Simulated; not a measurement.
# Al_i (6-fold void) in AlN (F-43m), charge +1

Wanted: the geometry of Al_i (6-fold void) at charge +1 in AlN (F-43m), and the states that it brings. We take a cell of 54 host atoms with 1 Al put in.

Main program and level: unnamed code; plane-wave PAW DFT, r2SCAN; relaxation and single points of a defect supercell at fixed charge in a uniform background.

### Step 1. Set-up

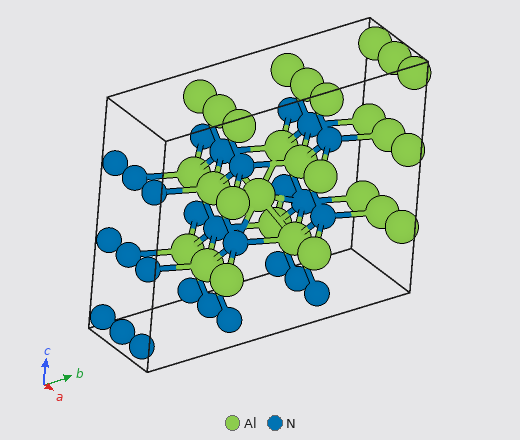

The cell as given, slightly off an axis (aluminium green, nitrogen blue). Bonds to atoms that aren't drawn are left out.

The cell holds 55 atoms: 28 Al and 27 N. Cell: a = 9.270 Å, b = 9.270 Å, c = 9.270 Å, α = 60.0°, β = 60.0°, γ = 60.0°. It derives from AlN (space group F-43m). Nearest the centre at fractional (0.875, 0.208, 0.208): Al55 at 0.00 Å, N2 at 1.81 Å, N40 at 1.81 Å, N44 at 1.81 Å, Al7 at 1.81 Å, Al3 at 1.81 Å, Al45 at 1.81 Å, Al1 at 2.84 Å. The cell carries charge +1.

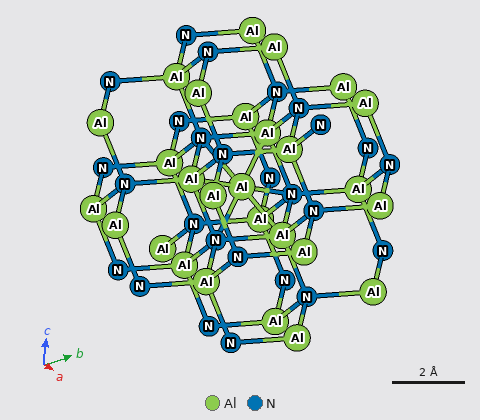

The atoms within 5 Å of the centre.

As a file:

```xyz
55
Lattice="0.0000 6.5546 6.5546 6.5546 0.0000 6.5546 6.5546 6.5546 0.0000" Properties=species:S:1:pos:R:3 pbc="T T T"
Al    0.0000    0.0000    0.0000
N     1.0924    1.0924    1.0924
Al    2.1849    2.1849    0.0000
N     3.2773    3.2773    1.0924
Al    4.3698    4.3698    0.0000
N     5.4622    5.4622    1.0924
Al    2.1849    0.0000    2.1849
N     3.2773    1.0924    3.2773
Al    4.3698    2.1849    2.1849
N     5.4622    3.2773    3.2773
Al    6.5546    4.3698    2.1849
N     7.6471    5.4622    3.2773
Al    4.3698    0.0000    4.3698
N     5.4622    1.0924    5.4622
Al    6.5546    2.1849    4.3698
N     7.6471    3.2773    5.4622
Al    8.7395    4.3698    4.3698
N     9.8320    5.4622    5.4622
Al    0.0000    2.1849    2.1849
N     1.0924    3.2773    3.2773
Al    2.1849    4.3698    2.1849
N     3.2773    5.4622    3.2773
Al    4.3698    6.5546    2.1849
N     5.4622    7.6471    3.2773
Al    2.1849    2.1849    4.3698
N     3.2773    3.2773    5.4622
Al    4.3698    4.3698    4.3698
N     5.4622    5.4622    5.4622
Al    6.5546    6.5546    4.3698
N     7.6471    7.6471    5.4622
Al    4.3698    2.1849    6.5546
N     5.4622    3.2773    7.6471
Al    6.5546    4.3698    6.5546
N     7.6471    5.4622    7.6471
Al    8.7395    6.5546    6.5546
N     9.8320    7.6471    7.6471
Al    0.0000    4.3698    4.3698
N     1.0924    5.4622    5.4622
Al    2.1849    6.5546    4.3698
N     3.2773    7.6471    5.4622
Al    4.3698    8.7395    4.3698
N     5.4622    9.8320    5.4622
Al    2.1849    4.3698    6.5546
N     3.2773    5.4622    7.6471
Al    4.3698    6.5546    6.5546
N     5.4622    7.6471    7.6471
Al    6.5546    8.7395    6.5546
N     7.6471    9.8320    7.6471
Al    4.3698    4.3698    8.7395
N     5.4622    5.4622    9.8320
Al    6.5546    6.5546    8.7395
N     7.6471    7.6471    9.8320
Al    8.7395    8.7395    8.7395
N     9.8320    9.8320    9.8320
Al    2.7311    7.1009    7.1009
```

Screening for the image-charge correction: ε∞ = 4.64, ε0 = 8.52, computed on the host (DFPT, PBEsol, on the r2SCAN cell), and a cell off the functional's own equilibrium shifts the ionic part.

The cell's shortest repeat is 9.3 Å.

The total moment is held at 2 μB.

### Step 2. Relaxation, r2SCAN

Each atom starts 0.05 Å or so off its site in a random direction: a symmetric start keeps its symmetry, and would miss off-centre moves and Jahn–Teller distortions. Forces are taken at one point at (¼, ¼, ¼). The cell holds 1 electron fewer than the neutral one, with a uniform background that keeps it neutral on the whole. The moment is locked at 2 μB to get this spin state; other moments, where tried, are runs of their own.

Contents of qp1_M2.relax/input.yaml:

```yaml
crystal:
  lattice:
    - [0.0, 2.18487925, 2.18487925]
    - [2.18487925, 0.0, 2.18487925]
    - [2.18487925, 2.18487925, 0.0]
  atoms:
    - { symbol: Al, position: [0.0, 0.0, 0.0] }
    - { symbol: "N", position: [0.25, 0.25, 0.25] }
  supercell: [3, 3, 3]
  defects:
    - { interstitial: { symbol: Al, position: [0.875, 0.208333, 0.208333] } }
total_charge: 1
basis:
  ecutwfc: 500
  xc_grid: 2
hamiltonian:
  xc: r2scan
kpoints:
  mp_grid: { grid: [1, 1, 1], shift: [0.25, 0.25, 0.25] }
magnetization:
  spin_polarized: true
  initial_magnetization: 2
  spin_locking: { lock_magnetization: hard }
scf:
  occupations: { method: fixed }
  max_iter: 60
output:
  forces: true
  charged_corrections: { epsilon: 4.64, static_epsilon: 8.52 }
relax:
  f_tol: 0.02
  max_steps: 80
  random_displacement: { amplitude: 0.05, seed: 7009 }
checkpoint:
  write: "../qp1_M2.relax.run"
  compress: false
  write_wavefunctions: true
  write_every: 100000
```

Launch:

```sh
$ dft run input.yaml --threads 4 --pin off --max-ram 7536MiB --backend cpu --events-out ev --progress --plain --runs-dir out
```

Numbers of over 12 decimals in the logs are rounded to 6 here.

Log:

```text
[... repeated set-up lines and file paths are left out, and long positions are rounded to six places ...]
Warning: This run holds its total moment fixed (magnetization.spin_locking.lock_magnetization: hard) and mixes its density by anderson or broyden (scf.mixing.algorithm, typed or taken by auto). [...]
Engine: dft, aarch64-unknown-linux-gnu
Pseudopotentials: kind: paw
Pseudopotential: Al, paw, valence charge 3, recommended cutoff 500 eV (meta_gga), Al.paw
Pseudopotential: N, paw, valence charge 5, recommended cutoff 500 eV (meta_gga), N.paw
Functional definition: r2SCAN
  parameter k0 = 0.174
  parameter k1 = 0.065
  parameter a1 = 4.9479
  exchange = r2scan_x(k0 = k0, k1 = k1, a1 = a1)
  correlation = r2scan_c
Crystal: 55 atoms, lattice volume = 563.217 Å³
Basis set: ecut = 500 eV, 14331 PW (Γ), exchange–correlation on 144×144×144 points (8 copies of the dense FFT grid, shifted against one another)
Bands: 165, of which v1, the nominal top of the filled ones, is band 109 counted from 1 (108 counted from 0)
Symmetry: 1 space group operations
k-points: 1
Non-local potential: Al, projectors of the file, l = 0: 2, l = 1: 2, l = 2: 1
Non-local potential: N, projectors of the file, l = 0: 2, l = 1: 2, l = 2: 1
PAW form: soft (Blöchl's): semilocal exchange-correlation on the pseudo side does not see the compensation charge
PAW frozen core: Al, regenerated for the run's functional (the file was generated under x = pbe(κ = 0.804, μ = 0.219515), c = pbe(β = 0.066725))
PAW frozen core: N, regenerated for the run's functional (the file was generated under x = pbe(κ = 0.804, μ = 0.219515), c = pbe(β = 0.066725))
PAW one-centre angular grid: Al, 302 points (default); XC on 160 Gauss nodes
PAW one-centre angular grid: N, 302 points (default); XC on 160 Gauss nodes
Initial density: superposition of atomic densities (chi_scale 0.1, normalization cell, long waves kept (reshape's long-wave potential 0.14 eV rms))
Starting moments: Σ|m| = 2 μB on 55 of 55 sites
Initial wavefunctions: pseudopotential atomic-orbital guess
Functional: x = r2scan, c = r2scan; τ floored in thin density (d = 2e-4 eV/Å³)
SCF iter   1: F=—  HF=-25626.196381 eV  |F-HF|=—  |Δ(HF+E_count)|=         —  Δρ=7.01e-2 (↑6.98e-2 ↓7.01e-2)  dr2=1.36e2  dr2_τ=4.05e0  dr2_m=1.92e-1  M=2.000 μB ∫|m|=2.005 μB  β_m=1.20  ethr=3.10e-3  ⟨swp⟩=5.0  Hψ=1150  notcnv=0  defer=106
preconditioner: auto → Resta (q_TF=auto, 2.329 Å⁻¹)  ε∞=3.3  [insulator: Δε(μ)=0.486 eV  Ē_g=15.216 eV  n_scr=112 (ndim 8)  ℏωp=23.0 eV  f_vac=0.000  ε∞_Penn≈3.3]
spin=Collinear: Resta preconditioning applied to the charge; magnetization (m = ρ↑ − ρ↓) channel mixes plain (no charge-response kernel on spin).
SCF iter   2: F=—  HF=-25599.980018 eV  |F-HF|=—  |Δ(HF+E_count)|=    2.62e1  Δρ=3.62e-2 (↑3.62e-2 ↓3.60e-2)  dr2=3.74e1  dr2_τ=3.35e-1  dr2_m=1.12e-2  M=2.000 μB ∫|m|=2.131 μB  β_m=1.20  ethr=3.10e-3  ⟨swp⟩=3.0  Hψ=579  notcnv=0  defer=106  κ⁻¹=1.0e0(r=1)
SCF iter   3: F=—  HF=-25595.070656 eV  |F-HF|=—  |Δ(HF+E_count)|=    4.91e0  Δρ=1.82e-2 (↑1.82e-2 ↓1.81e-2)  dr2=5.00e0  dr2_τ=5.12e-2  dr2_m=1.09e-2  M=2.000 μB ∫|m|=2.186 μB  β_m=1.20  ethr=3.10e-3  ⟨swp⟩=3.0  Hψ=518  notcnv=0  defer=107  κ⁻¹=6.7e-2(r=2)
SCF iter   4: F=—  HF=-25595.571186 eV  |F-HF|=—  |Δ(HF+E_count)|=   5.01e-1  Δρ=1.22e-2 (↑1.22e-2 ↓1.21e-2)  dr2=1.71e0  dr2_τ=2.52e-2  dr2_m=1.91e-3  M=2.000 μB ∫|m|=2.156 μB  β_m=1.20  ethr=2.29e-3  ⟨swp⟩=3.0  Hψ=409  notcnv=0  defer=106  κ⁻¹=7.5e-3(r=3)
SCF iter   5: F=—  HF=-25595.704532 eV  |F-HF|=—  |Δ(HF+E_count)|=   1.33e-1  Δρ=2.54e-3 (↑2.06e-3 ↓2.54e-3)  dr2=1.07e-1  dr2_τ=1.34e-3  dr2_m=2.00e-3  M=2.000 μB ∫|m|=2.125 μB  β_m=1.20  ethr=7.86e-4  ⟨swp⟩=2.0  Hψ=481  notcnv=0  defer=107  κ⁻¹=4.8e-4(r=4)
SCF iter   6: F=—  HF=-25595.727769 eV  |F-HF|=—  |Δ(HF+E_count)|=   2.32e-2  Δρ=9.64e-4 (↑9.64e-4 ↓8.52e-4)  dr2=1.19e-2  dr2_τ=1.82e-4  dr2_m=6.65e-4  M=2.000 μB ∫|m|=2.126 μB  β_m=1.20  ethr=4.89e-5  ⟨swp⟩=3.0  Hψ=456  notcnv=0  defer=108  κ⁻¹=1.8e-4(r=5)
SCF iter   7: F=—  HF=-25595.734869 eV  |F-HF|=—  |Δ(HF+E_count)|=   7.10e-3  Δρ=6.35e-4 (↑6.35e-4 ↓5.54e-4)  dr2=5.29e-3  dr2_τ=7.06e-5  dr2_m=9.72e-5  M=2.000 μB ∫|m|=2.124 μB  β_m=1.20  ethr=5.48e-6  ⟨swp⟩=3.0  Hψ=456  notcnv=0  defer=108  κ⁻¹=3.3e-5(r=6)
SCF iter   8: F=—  HF=-25595.735338 eV  |F-HF|=—  |Δ(HF+E_count)|=   4.69e-4  Δρ=3.63e-4 (↑3.58e-4 ↓3.63e-4)  dr2=1.79e-3  dr2_τ=2.59e-5  dr2_m=1.16e-5  M=2.000 μB ∫|m|=2.122 μB  β_m=1.20  ethr=2.43e-6  ⟨swp⟩=2.0  Hψ=552  notcnv=0  defer=108  κ⁻¹=1.2e-5(r=7)
SCF iter   9: F=—  HF=-25595.735729 eV  |F-HF|=—  |Δ(HF+E_count)|=   3.91e-4  Δρ=1.59e-4 (↑1.59e-4 ↓1.59e-4)  dr2=3.57e-4  dr2_τ=4.55e-6  dr2_m=9.94e-6  M=2.000 μB ∫|m|=2.121 μB  β_m=1.20  ethr=8.20e-7  ⟨swp⟩=2.5  Hψ=425  notcnv=0  defer=108  κ⁻¹=2.3e-6(r=8)
SCF iter  10: F=—  HF=-25595.735864 eV  |F-HF|=—  |Δ(HF+E_count)|=   1.35e-4  Δρ=7.30e-5 (↑7.30e-5 ↓6.95e-5)  dr2=1.01e-4  dr2_τ=9.01e-7  dr2_m=2.01e-6  M=2.000 μB ∫|m|=2.121 μB  β_m=1.20  ethr=1.64e-7  ⟨swp⟩=2.5  Hψ=413  notcnv=0  defer=108  κ⁻¹=1.7e-6(r=8)
SCF iter  11: F=—  HF=-25595.735889 eV  |F-HF|=—  |Δ(HF+E_count)|=   2.46e-5  Δρ=2.91e-5 (↑2.56e-5 ↓2.91e-5)  dr2=1.66e-5  dr2_τ=1.33e-7  dr2_m=3.25e-7  M=2.000 μB ∫|m|=2.121 μB  β_m=1.20  ethr=4.62e-8  ⟨swp⟩=2.5  Hψ=437  notcnv=0  defer=108  κ⁻¹=4.8e-6(r=8)
SCF iter  12: F=—  HF=-25595.735894 eV  |F-HF|=—  |Δ(HF+E_count)|=   4.91e-6  Δρ=1.41e-5 (↑1.30e-5 ↓1.41e-5)  dr2=2.44e-6  dr2_τ=5.13e-8  dr2_m=1.24e-7  M=2.000 μB ∫|m|=2.121 μB  β_m=1.20  ethr=4.59e-9  ⟨swp⟩=4.0  Hψ=777  notcnv=0  κ⁻¹=1.7e-6(r=8)
SCF iter  13: F=-25595.735894 eV  HF=-25595.735895 eV  |F-HF|=2.18e-7  |Δ(HF+E_count)|=   7.84e-7  Δρ=8.64e-6 (↑8.64e-6 ↓8.24e-6)  dr2=9.06e-7  dr2_τ=2.04e-8  dr2_m=1.34e-8  M=2.000 μB ∫|m|=2.121 μB  ethr=1.12e-9  ⟨swp⟩=3.5  Hψ=742  notcnv=0
SCF 1 converged in 13 iterations: F = -25595.735894 eV  dr2 = 9.06e-7
  greatest PAW one-centre occupation: 0.819 electrons in one spin orbital (limit 2), on the N atom at site 43 (counted from 0), in its partial waves of l = 0
relax step   1: F+E_penalty+E_count = -25595.73589430 eV  Δ(F+E_penalty+E_count) = +0.000e0 eV  max|allowed force component| = 1.700e1 eV/Å  Δτ_max = 0.0000 Å  (13 SCF iters, dr2 threshold 1.00e-5 eV, accepted)
[... the SCF cycles and remarks between the steps are left out from here to the last step ...]
relax step   2: F+E_penalty+E_count = -25603.06559874 eV  Δ(F+E_penalty+E_count) = -7.330e0 eV  max|allowed force component| = 7.229e0 eV/Å  Δτ_max = 0.1965 Å  (8 SCF iters, dr2 threshold 1.00e-4 eV, accepted)
[...]
relax step  10: F+E_penalty+E_count = -25607.32259740 eV  Δ(F+E_penalty+E_count) = +1.087e-3 eV  max|allowed force component| = 1.226e-1 eV/Å  Δτ_max = 0.0092 Å  (9 SCF iters, rejected (line search))
SCF iter   1: F=—  HF=-25607.324581 eV  |F-HF|=—  |Δ(HF+E_count)|=         —  Δρ=2.34e-4 (↑2.34e-4 ↓1.78e-4)  dr2=9.51e-4  dr2_τ=6.62e-4  dr2_m=4.57e-5  M=2.000 μB ∫|m|=2.128 μB  β_m=1.20  ethr=3.96e-6  ⟨swp⟩=5.0  Hψ=655  notcnv=0  defer=108
SCF iter   2: F=—  HF=-25607.324633 eV  |F-HF|=—  |Δ(HF+E_count)|=   5.21e-5  Δρ=1.45e-4 (↑1.45e-4 ↓1.32e-4)  dr2=5.69e-4  dr2_τ=1.64e-6  dr2_m=1.78e-6  M=2.000 μB ∫|m|=2.129 μB  β_m=1.20  ethr=4.36e-7  ⟨swp⟩=2.0  Hψ=565  notcnv=0  defer=108  κ⁻¹=1.0e0(r=1)
SCF iter   3: F=—  HF=-25607.324524 eV  |F-HF|=—  |Δ(HF+E_count)|=   1.09e-4  Δρ=8.46e-5 (↑7.57e-5 ↓8.46e-5)  dr2=1.76e-4  dr2_τ=7.02e-7  dr2_m=5.51e-7  M=2.000 μB ∫|m|=2.129 μB  β_m=1.20  ethr=2.61e-7  ⟨swp⟩=2.0  Hψ=353  notcnv=0  defer=100  κ⁻¹=1.6e-1(r=2)
SCF iter   4: F=—  HF=-25607.324516 eV  |F-HF|=—  |Δ(HF+E_count)|=   7.46e-6  Δρ=3.48e-5 (↑3.27e-5 ↓3.48e-5)  dr2=2.46e-5  dr2_τ=1.77e-7  dr2_m=5.03e-7  M=2.000 μB ∫|m|=2.129 μB  β_m=1.20  ethr=8.09e-8  ⟨swp⟩=2.0  Hψ=435  notcnv=0  defer=100  κ⁻¹=1.3e-2(r=3)
SCF iter   5: F=—  HF=-25607.324263 eV  |F-HF|=—  |Δ(HF+E_count)|=   2.53e-4  Δρ=1.81e-5 (↑1.81e-5 ↓1.81e-5)  dr2=7.49e-6  dr2_τ=5.11e-8  dr2_m=3.36e-8  M=2.000 μB ∫|m|=2.129 μB  β_m=1.20  ethr=1.13e-8  ⟨swp⟩=2.0  Hψ=437  notcnv=0  defer=100  κ⁻¹=3.2e-3(r=4)
SCF iter   6: F=—  HF=-25607.324264 eV  |F-HF|=—  |Δ(HF+E_count)|=   4.28e-7  Δρ=6.93e-6 (↑6.93e-6 ↓6.76e-6)  dr2=7.73e-7  dr2_τ=6.76e-9  dr2_m=7.81e-9  M=2.000 μB ∫|m|=2.129 μB  β_m=1.20  ethr=3.43e-9  ⟨swp⟩=2.0  Hψ=414  notcnv=0  defer=100  κ⁻¹=3.2e-4(r=5)
SCF iter   7: F=—  HF=-25607.324264 eV  |F-HF|=—  |Δ(HF+E_count)|=   1.97e-7  Δρ=3.93e-6 (↑3.93e-6 ↓3.69e-6)  dr2=2.44e-7  dr2_τ=1.66e-9  dr2_m=2.68e-9  M=2.000 μB ∫|m|=2.129 μB  β_m=1.20  ethr=3.54e-10  ⟨swp⟩=2.5  Hψ=425  notcnv=0  defer=100  κ⁻¹=1.5e-4(r=6)
SCF iter   8: F=-25607.324264 eV  HF=-25607.324264 eV  |F-HF|=7.55e-9  |Δ(HF+E_count)|=   6.95e-8  Δρ=1.35e-6 (↑1.35e-6 ↓1.27e-6)  dr2=3.18e-8  dr2_τ=2.66e-10  dr2_m=3.80e-10  M=2.000 μB ∫|m|=2.129 μB  ethr=4.59e-11  ⟨swp⟩=3.5  Hψ=776  notcnv=0
SCF 11 converged in 8 iterations: F = -25607.324264 eV  dr2 = 3.18e-8
relax step  11: F+E_penalty+E_count = -25607.32426404 eV  Δ(F+E_penalty+E_count) = -5.797e-4 eV  max|allowed force component| = 1.154e-2 eV/Å  Δτ_max = 0.0038 Å  (8 SCF iters, accepted)
NSCF: frozen V_eff on 1 k-points
the band table was solved once a step of the walk had ended and its energy, with any forces and stress, was formed, with the checks that follow a solve (1977 applications of the Hamiltonian). They found nothing against the state; [...]
iter 1 solved again at ethr=1.46e-11 eV; its pass at ethr=3.10e-3 eV (dr2=3.18e-8 eV) is discarded
SCF iter   1: F=—  HF=-25607.324264 eV  |F-HF|=—  |Δ(HF+E_count)|=         —  Δρ=1.35e-6 (↑1.35e-6 ↓1.27e-6)  dr2=3.18e-8  dr2_τ=2.66e-10  dr2_m=3.80e-10  M=2.000 μB ∫|m|=2.129 μB  β_m=1.20  ethr=1.46e-11  ⟨swp⟩=1.0  Hψ=918  notcnv=0
SCF iter   2: F=-25607.324264 eV  HF=-25607.324264 eV  |F-HF|=6.42e-9  |Δ(HF+E_count)|=   6.17e-9  Δρ=9.49e-7 (↑9.49e-7 ↓9.37e-7)  dr2=1.70e-8  dr2_τ=1.15e-10  dr2_m=1.79e-11  M=2.000 μB ∫|m|=2.129 μB  ethr=1.46e-11  ⟨swp⟩=2.5  Hψ=558  notcnv=0
SCF 12 converged in 2 iterations: F = -25607.324264 eV  dr2 = 1.70e-8
NSCF: frozen V_eff on 1 k-points
the band table was solved once a step of the walk had ended and its energy, with any forces and stress, was formed, with the checks that follow a solve (1277 applications of the Hamiltonian). They found nothing against the state; [...]
SCF converged after 2 iterations
Stability not checked: this state was not tested for a lower state beside it, because the mixer in use, unlike msr1, does not test its closes by its own steps (another_mixer; see scf.mixing.algorithm and scf.lower_state_search)
Magnetization: 2.0000 μB (110.0000 up, 108.0000 down)
Absolute magnetization: 2.1319 μB (∫|ρ↑−ρ↓|, with the PAW one-centre terms)
Spin contamination: 0.0089 ħ² per cell (⟨S²⟩ above its minimum at these occupations)
Per-site moments (μB) at R_I (Å): [(0.00644118, 0.747466), (0.062354, 0.771151), (0.00670713, 0.748838), [... 52 left out ...]
Free energy (F): -25607.324264 eV
Harris-Foulkes:  -25607.324264 eV  (|F-HF|=6.42e-9)
Internal energy: -25607.324264 eV  (E = F + TS)
E sigma→0 (E₀):  -25607.324264 eV
Fermi energy:    11.081649 (↑ 11.081649, ↓ 6.925427) eV
--- Per-component energies (eV) ---
  E_band       = 364.700462
  E_kinetic    = 4379.197138
  E_local      = -6022.674714  (includes V_loc(G=0)·N_el)
  E_nonlocal   = 1475.717348
  E_hartree    = 2123.159406
  E_xc         = -2704.822084
  E_vxc        = -3247.138124  (∫ρ·V_xc dr)
  E_paw        = -16741.851720  (= ΣΔE_a)
  E_vpaw       = -640.736181  (= ΣTr[D̂ρ^β])
  E_aug_tail   = 0.000446  (compensation charges beyond the density's cutoff)
  E_vtau       = 174.015479  (kinetic-family band-sum trace: ∫τ·v_τ [+ j·A + Jᵃ·Aᵃ] dr)
  E_ewald      = -8113.568815
  E_core_change = -2.481269  (= ΣΔE_core)
  E_smearing   = -0.000000  (= −TS)
  E_closure    = 0.000000  (closes the sum)
  E_deformation_potential = 17.640536  (in the stress; not in F)
  Σ components = -25607.324264   (vs F -25607.324264, Δ=0.00e0)
--- Forces (eV/Å), atoms counted from 1 ---
  atom   1  Al     0.00377949     0.00610952     0.00056467
  atom   2  N     -0.00879023     0.00533588    -0.00396485
  atom   3  Al    -0.00021068    -0.00058394     0.00160391
  [... 3 atoms left out ...]
  atom   7  Al     0.00287996     0.00247099     0.01044981
  [... 30 atoms left out ...]
  atom  38  N     -0.00124668    -0.00279325    -0.00628637
  atom  39  Al     0.00202376     0.00385249     0.01141414
  atom  40  N      0.00721243     0.00521987    -0.00525530
  [... 3 atoms left out ...]
  atom  44  N      0.00498859    -0.00705320    -0.00663485
  atom  45  Al    -0.00139120    -0.00032396     0.00259051
  [... 9 atoms left out ...]
  atom  55  Al    -0.00698182    -0.01054866     0.01228034
  max |Σ_I F_I| component: 9.35e-2 eV/Å
--- Charged-cell corrections in eV (Makov–Payne, q = +1.000 e, ε = 8.520) ---
  F (periodic)     = -25607.324264  (uncorrected; the corrections below are reported, never added to it)
  E_corr1          = +0.295549  (monopole, q²α_M/2εL)
  F Makov-Payne    = -25607.028715  (F + E_corr1; no measured alignment; for a localised charge, not one spread in a band: unchecked)
  no potential alignment in this run, which stands beside a crystal: run the host's input off dft write-host-input, and read the two finished runs by dft place-levels (neither reads a slab, a wire or a sheet, whose cell leaves a vacuum)
--- Band table (eV) ---
  k-point 0 ↑: bands = ["-9.1715", "-8.3092", "-7.9432", "-7.8884", [... 157 left out ...] "18.6794", "18.7030", "18.8807", "18.9115"]
  k-point 0 ↓: bands = ["-9.0536", "-8.2566", "-7.8395", "-7.8377", [... 157 left out ...] "18.8074", "18.8164", "18.9585", "19.0309"]
--- Relaxed structure (11 steps of the walk, 10 accepted, 0 SCFs on fresh bases) ---
  F+E_penalty+E_count = -25607.32426404 eV   max|allowed force component| = 1.154e-2 eV/Å
  atoms:
    - { symbol: Al, position: [0.017533, -0.010448, -0.016681] }
    - { symbol: N, position: [0.085304, 0.073036, 0.088949] }
    - { symbol: Al, position: [0.018228, -0.009971, 0.345845] }
    [... 3 atoms left out ...]
    - { symbol: Al, position: [0.013135, 0.347327, -0.011341] }
    [... 30 atoms left out ...]
    - { symbol: N, position: [0.750712, 0.084911, 0.093752] }
    - { symbol: Al, position: [0.650680, -0.015119, 0.349598] }
    - { symbol: N, position: [0.749803, 0.083994, 0.408688] }
    [... 3 atoms left out ...]
    - { symbol: N, position: [0.738858, 0.419509, 0.088932] }
    - { symbol: Al, position: [0.655825, 0.352429, 0.345838] }
    [... 9 atoms left out ...]
    - { symbol: Al, position: [0.839056, 0.173233, 0.163132] }
```

Elapsed: 3.5 min, on 4 threads of Arm Neoverse V1, shared host; peak memory 1.8 GiB.

(Continued in part 2 of 2.)

[Logs are printed without paths, hosts, clocks, repeated set-up lines and the standing remarks that a program may print on its own settings, such as how far it seeks lower states.]

[Hosts, paths, dates, database ids (printed as entryN), source tags and the programs' standing remarks are cut or masked in the printed files.]

[A defect's name tells the site on which it was built; relaxed atoms can leave that site.]

[For some hosts the program warned that the k-mesh of the response run may be too coarse for force constants and the static dielectric constant; such warnings are not shown here.]
